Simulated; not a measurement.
# The band structure of Sn, by shell

Sn, cubic, space group Fd3̄m (No. 227), with a = 6.467 Å. Computed with PBE and spin–orbit coupling (a plane-wave cutoff of 420 eV and 12 × 12 × 12 k-points). The size of the dots shows how much of each state lies on each shell, as shares of the weight projected on atoms.

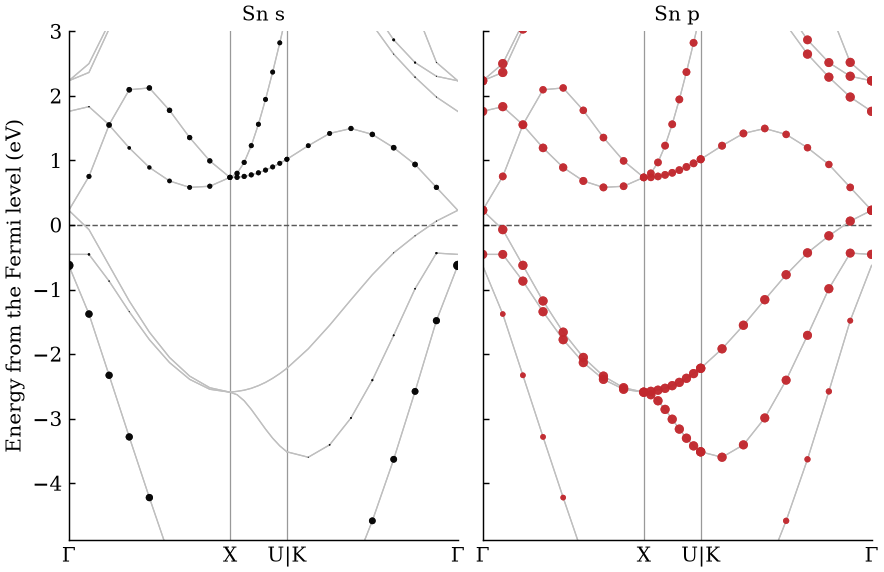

Within 0.3 eV of the Fermi level the states on these lines have 100 % of their weight on Sn p.

Measured cost: 7.6 s on 4 threads of AMD EPYC 9B14 (Zen 4), shared host (SCF and bands, PBE, spin-orbit, Sn, 2 atoms, k-mesh 12×12×12, cutoff 420 eV).
